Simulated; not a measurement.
Single-point calculation, with input and output: LiNbO2

System: LiNbO2 (P2₁/m, 8 atoms in the cell).
Method: DFT LDA, scalar-relativistic, plane waves, PAW, no spin polarisation.

The structure derives from an entry of the Crystallography Open Database. It belongs to a series of runs on one base structure; here: mode 4 (73.6 1/cm) frozen in, largest displacement +0.225 A. Figures and captions count atoms from 1; the log counts them from 0 in places.

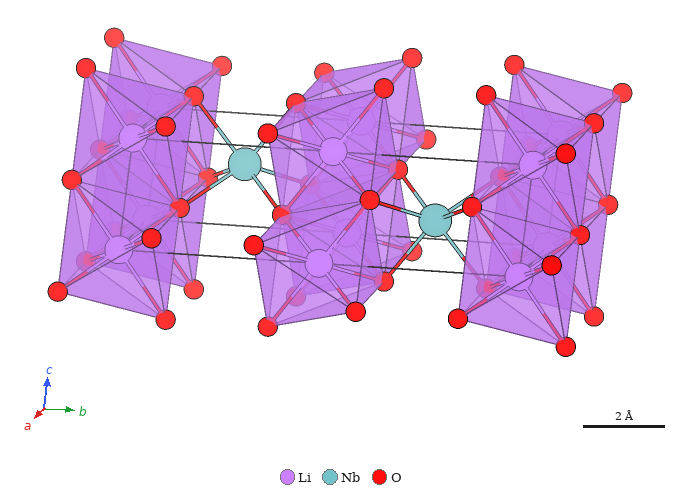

*The structure (polyhedral view of the cell of the calculation, set on other vectors, seen slightly off an axis; polyhedra are completed across the faces of the cell). An atom can appear more than once, as a periodic image.*

### Results in brief

```tsv
quantity	value
outcome	converged
space group (tolerance 0.01 Å)	P2₁/m (11)
electrons treated	56
free energy	−11519.7294 eV
Fermi energy	14.818 eV
gap on the k-point mesh	1.63 eV
pressure	0.96 GPa
largest force (length of the vector)	0.408 eV/Å
hardware	2 threads of Oxide Virtual Turin-like (Zen 5), 32 GiB of memory available, shared host
wall time	13 s (CPU time 24 s)
peak memory	0.71 GiB
```

### Input file
```yaml
crystal:
  lattice:
    - [2.8704455714, 0.0, 0.0]
    - [-1.4352227857, 2.485878785, 0.0]
    - [0.0, 0.0, 10.2260098262]
  atoms:
    - { symbol: Li, position: [0.0, 0.0, 0.0] }
    - { symbol: Li, position: [0.0, 0.0, 0.5] }
    - { symbol: Nb, position: [0.4117183765, 0.6666666667, 0.75] }
    - { symbol: Nb, position: [0.5882816235, 0.3333333333, 0.25] }
    - { symbol: O, position: [0.2606688588, 0.6666666667, 0.1222436714] }
    - { symbol: O, position: [0.7393311412, 0.3333333333, 0.6222436714] }
    - { symbol: O, position: [0.2606688588, 0.6666666667, 0.3777563286] }
    - { symbol: O, position: [0.7393311412, 0.3333333333, 0.8777563286] }
basis:
  ecutwfc: 420
kpoints:
  mp_grid: { grid: [12, 12, 4] }
hamiltonian:
  xc: lda
scf:
  occupations: { method: gaussian, width: 0.05 }
output:
  forces: true
  stress: true
  eigenvalues: true
  write_density: true
  write_potential: true
  elf: true
  volumetric_format: npy
```

Run as:
```bash
dft run input.yaml --threads 2 --pin off --max-ram 5120MiB --backend cpu --events-out ev --progress --plain --runs-dir out
```

### Log
```
Engine: dft, x86_64-unknown-linux-gnu
Pseudopotentials: kind: paw
Pseudopotential: Li, paw, valence charge 3, recommended cutoff 420 eV (normal), Li.paw
Pseudopotential: Nb, paw, valence charge 13, recommended cutoff 420 eV (normal), Nb.paw
Pseudopotential: O, paw, valence charge 6, recommended cutoff 420 eV (normal), O.paw
Functional definition: SPW92
  exchange = slater_x
  correlation = pw_c
Crystal: 8 atoms, lattice volume = 72.969 Å³
Basis set: ecut = 420 eV, 1427 PW (Γ)
Bands: 36, of which v1, the nominal top of the filled ones, is band 28 counted from 1 (27 counted from 0)
Symmetry: 4 space group operations
Space group: P21/m (ITA 11), of the structure as read, at distance tolerance 4.2e-5 Å
k-points: 222 of 576
Non-local potential: Li, projectors of the file, l = 0: 3, l = 1: 2, l = 2: 1
Non-local potential: Nb, projectors of the file, l = 0: 3, l = 1: 2, l = 2: 2, l = 3: 1
Non-local potential: O, projectors of the file, l = 0: 2, l = 1: 2, l = 2: 1
PAW form: soft (Blöchl's): semilocal exchange-correlation on the pseudo side does not see the compensation charge
PAW frozen core: Nb, regenerated for the run's functional, and the local potential with it (the file was generated under x = pbe(κ = 0.804, μ = 0.2195149727645171), c = pbe(β = 0.06672455060314922))
PAW frozen core: O, regenerated for the run's functional, and the local potential with it (the file was generated under x = pbe(κ = 0.804, μ = 0.2195149727645171), c = pbe(β = 0.06672455060314922))
PAW one-centre angular grid: Li, 110 points (default); XC on 64 Gauss nodes
PAW one-centre angular grid: Nb, 590 points (default); XC on 64 Gauss nodes
PAW one-centre angular grid: O, 110 points (default); XC on 64 Gauss nodes
Initial density: superposition of atomic densities (neutral atoms: chi_scale 0, normalization atom), corrected by the library's trained network
Initial wavefunctions: pseudopotential atomic-orbital guess
Functional: x = slater, c = lda
SCF iter   1: F=—  HF=-11519.805401 eV  |F-HF|=—  |Δ(HF+E_count)|=         —  Δρ=2.20e-2  dr2=2.87e-1  ethr=1.77e-3  ⟨swp⟩=6.7  Hψ=36029  notcnv=0  defer=2
preconditioner: auto → Resta (q_TF=auto, 2.611 Å⁻¹)  ε∞=6.0  [insulator: Δε(μ)=1.673 eV  Ē_g=11.630 eV  σ=0.050 eV  W_gap=1.00  n_scr=26 (ndim 8)  ℏωp=26.1 eV  f_vac=0.000  D(μ)=0.00/eV (n_scr^D=0)  ε∞_Penn≈6.0]
SCF iter   2: F=—  HF=-11519.740699 eV  |F-HF|=—  |Δ(HF+E_count)|=   6.47e-2  Δρ=8.32e-3  dr2=4.39e-2  ethr=5.13e-4  ⟨swp⟩=2.0  Hψ=10838  notcnv=0  defer=653
SCF iter   3: F=—  HF=-11519.729767 eV  |F-HF|=—  |Δ(HF+E_count)|=   1.09e-2  Δρ=1.71e-3  dr2=1.66e-3  ethr=7.84e-5  ⟨swp⟩=2.0  Hψ=10972  notcnv=0  defer=682
SCF iter   4: F=—  HF=-11519.729450 eV  |F-HF|=—  |Δ(HF+E_count)|=   3.17e-4  Δρ=2.52e-4  dr2=2.89e-5  ethr=2.97e-6  ⟨swp⟩=2.2  Hψ=10113  notcnv=0  defer=682
SCF iter   5: F=—  HF=-11519.729448 eV  |F-HF|=—  |Δ(HF+E_count)|=   2.45e-6  Δρ=3.70e-5  dr2=6.02e-7  ethr=5.17e-8  ⟨swp⟩=2.4  Hψ=11220  notcnv=0  defer=682
SCF iter   6: F=-11519.729448 eV  HF=-11519.729448 eV  |F-HF|=1.49e-9  |Δ(HF+E_count)|=   1.08e-7  Δρ=6.33e-6  dr2=2.33e-8  ethr=1.79e-10  ⟨swp⟩=12.6  Hψ=52159  notcnv=0
SCF 1 converged in 6 iterations: F = -11519.729448 eV  dr2 = 2.33e-8
  greatest PAW one-centre occupation: 1.000 electrons in one spin orbital (limit 2), on the Li atom at site 1 (counted from 0), in its partial waves of l = 0
```

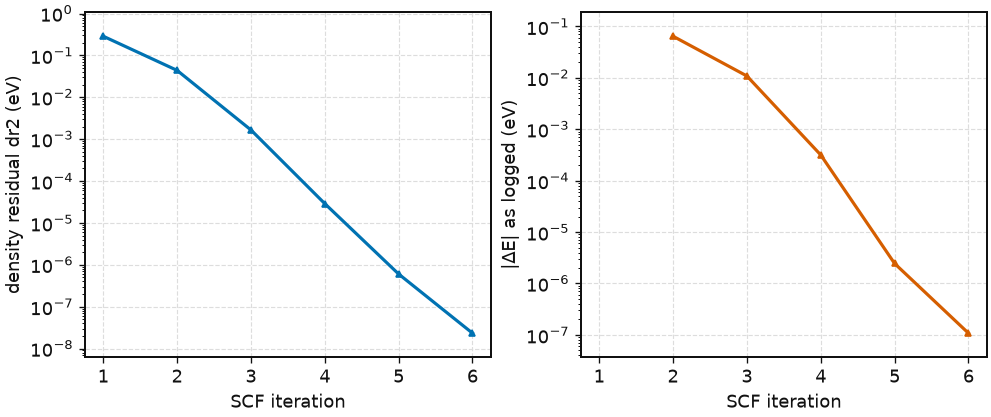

*Convergence of the self-consistent field: density residual dr2 and size of the energy change against the SCF iteration.*

The residual falls at every step.

```
SCF converged after 6 iterations
Free energy (F): -11519.729448 eV
Harris-Foulkes:  -11519.729448 eV  (|F-HF|=1.49e-9)
Internal energy: -11519.729448 eV  (E = F + TS)
E sigma→0 (E₀):  -11519.729448 eV
Fermi energy:    14.818297 eV
--- Per-component energies (eV) ---
  E_band       = -301.109406
  E_kinetic    = 1546.544136
  E_local      = -3141.606865  (includes V_loc(G=0)·N_el)
  E_nonlocal   = 378.883690
  E_hartree    = 1070.600506
  E_xc         = -666.943881
  E_vxc        = -834.876922  (∫ρ·V_xc dr)
  E_paw        = -6555.505545  (= ΣΔE_a)
  E_vpaw       = -391.267873  (= ΣTr[D̂ρ^β])
  E_aug_tail   = 0.010196  (compensation charges beyond the density's cutoff)
  E_ewald      = -4152.950761
  E_core_change = 1.239075  (= ΣΔE_core)
  E_smearing   = -0.000000  (= −TS)
  E_closure    = -0.000000  (closes the sum)
  Σ components = -11519.729448   (vs F -11519.729448, Δ=0.00e0)
--- Forces (eV/Å), atoms counted from 1 ---
  atom   1  Li     0.00000000     0.00000000     0.00000000
  atom   2  Li     0.00000000     0.00000000     0.00000000
  atom   3  Nb    -0.40761250    -0.01669106     0.00000000
  atom   4  Nb     0.40761250     0.01669106     0.00000000
  atom   5  O      0.07113899    -0.02591907     0.13605901
  atom   6  O     -0.07113899     0.02591907     0.13605901
  atom   7  O      0.07113899    -0.02591907    -0.13605901
  atom   8  O     -0.07113899     0.02591907    -0.13605901
  max |Σ_I F_I| component: 5.55e-17 eV/Å
--- Stress (GPa, compression-positive) ---
        0.775134       1.074126       0.000000
        1.074126       0.365006      -0.000000
        0.000000      -0.000000       1.735698
  P = ⅓ Tr σ = 0.9586 GPa (9.586 kbar)
--- Band table (eV; the first three rows and the last of 222) ---
  k-point 0: bands = ["-41.6658", "-41.6657", "-30.6919", "-30.6912", "-18.1889", "-18.1885", "-17.1187", "-17.1186", "-17.1175", "-17.1174", "-6.4885", "-6.2771", "-5.1255", "-4.8433", "5.6317", "6.6758", "8.4943", "8.5787", "8.6121", "8.6304", "8.7132", "9.2548", "9.2891", "9.4292", "9.5852", "10.2408", "13.5274", "14.0061", "15.6340", "15.6341", "15.6927", "15.8516", "16.9255", "16.9844", "17.0495", "17.0862"]
  k-point 1: bands = ["-41.6658", "-41.6657", "-30.6918", "-30.6913", "-18.1888", "-18.1886", "-17.1187", "-17.1186", "-17.1175", "-17.1174", "-6.4620", "-6.3138", "-5.0786", "-4.8804", "5.7407", "6.4447", "8.5828", "8.6169", "8.6299", "8.6950", "8.8121", "9.2601", "9.2857", "9.4541", "9.5640", "10.0040", "13.6265", "13.9582", "15.6337", "15.6337", "15.7157", "15.8281", "16.9304", "16.9689", "17.0670", "17.0964"]
  k-point 2: bands = ["-41.6658", "-41.6658", "-30.6915", "-30.6915", "-18.1887", "-18.1887", "-17.1186", "-17.1186", "-17.1174", "-17.1174", "-6.3928", "-6.3928", "-4.9748", "-4.9748", "6.0428", "6.0428", "8.6011", "8.6011", "8.6595", "8.6595", "9.2690", "9.2690", "9.4393", "9.4393", "9.5119", "9.5119", "13.8165", "13.8165", "15.6334", "15.6334", "15.7717", "15.7717", "16.9450", "16.9450", "17.0988", "17.0988"]
  k-point 221: bands = ["-41.4369", "-41.4369", "-30.6533", "-30.6533", "-18.7091", "-18.7091", "-17.7290", "-17.7290", "-17.4493", "-17.4493", "-5.5477", "-5.5477", "-5.0701", "-5.0701", "6.0675", "6.0675", "6.6453", "6.6453", "7.5328", "7.5328", "8.0625", "8.0625", "9.2809", "9.2809", "9.6531", "9.6531", "12.7457", "12.7457", "17.1386", "17.1386", "17.6903", "17.6903", "18.3780", "18.3780", "18.7215", "18.7215"]
```

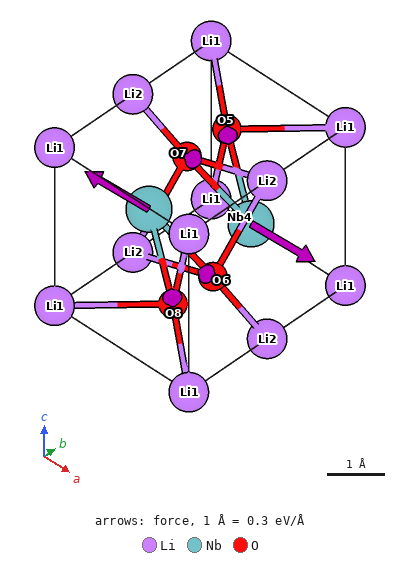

*Forces on the atoms as pink arrows (ball-and-stick view of the cell of the calculation, set on other vectors, seen slightly off an axis; atoms are numbered from 1 in the order of the input).*

The largest act on Nb3, Nb4 (0.41 eV/Å); all 4 O atoms (0.16 eV/Å). The geometry is not a stationary point of this energy.

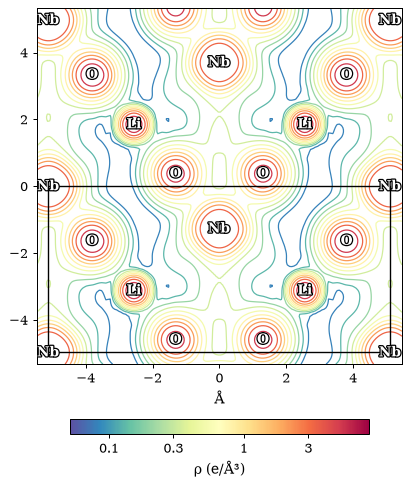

*Valence electron density on the (101) plane of the conventional cell.*

The section cuts through Li, Nb and O sites. Li–O (1.94 Å): ρ at the midpoint is about 0.37 e/Å³. Nb–O (2.10 Å): ρ is about 0.68 e/Å³ halfway. Away from the nuclei the density in this plane falls to 0.05 e/Å³ at its lowest. Core electrons are frozen (PAW), so the fields are smoothed inside the atomic spheres.

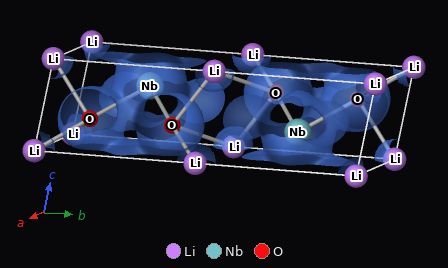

*Isosurface of the valence pseudo-density at 0.4 e/Å³ (blue), seen slightly off an axis. Sticks mark near contacts. The outline is the cell set on symmetry axes.*

At this value the density is joined into sheets; it holds about 85 % of the electrons treated as valence (semicore included). It is pinched off along the Li–O (1.94 Å), Nb–Nb (2.87 Å) and Li–O (2.09 Å) contacts. On the grid the lowest density along these lines, outside the cores, is 0.29 e/Å³ (Li–O, 1.94 Å), 0.66 e/Å³ (Nb–O, 2.10 Å), 0.3 e/Å³ (Nb–Nb, 2.87 Å) and 0.2 e/Å³ (Li–O, 2.09 Å).
